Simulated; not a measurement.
# Ag on the Ca site in CaF₂: how the atoms around it move

Ag on the Ca site in CaF₂, a crystal with space group Fm3̄m: charge state +1, in a supercell of 81 atoms. The atoms were relaxed with PBEsol.

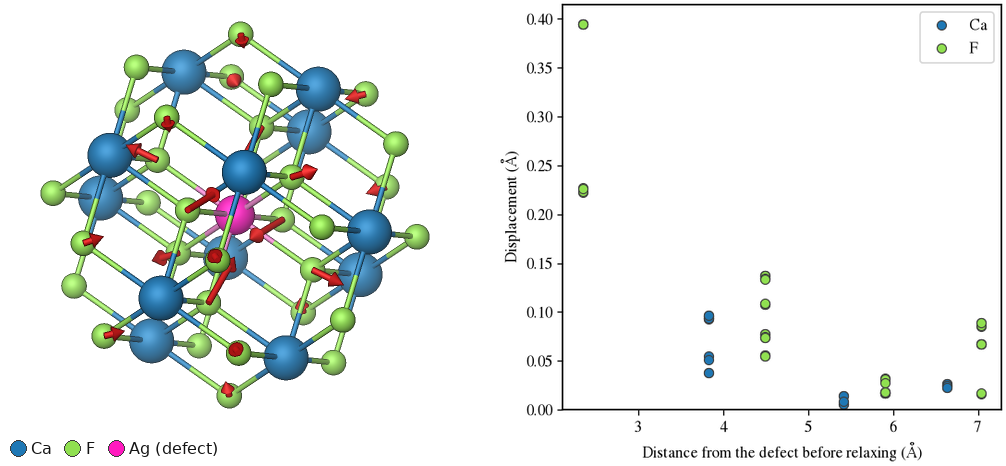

Left: the surroundings of the defect before relaxing, with arrows 4 times as long as the displacements. Right: how far each other atom moves.

The nearest neighbours of the Ag atom are eight F. Some of them move toward it and others away: F from 2.35 Å to 1.98–2.57 Å. The largest displacement of another atom is 0.40 Å; beyond 5.7 Å, half the shortest distance between a defect and its periodic image, no atom moves by more than 0.09 Å.

Run time: 1.9 min on 8 threads of Arm Neoverse V2, shared host (relaxation of atoms, PBEsol, Ca26AgF54, 81 atoms, charge +1, k-mesh 1×1×1, cutoff 420 eV).
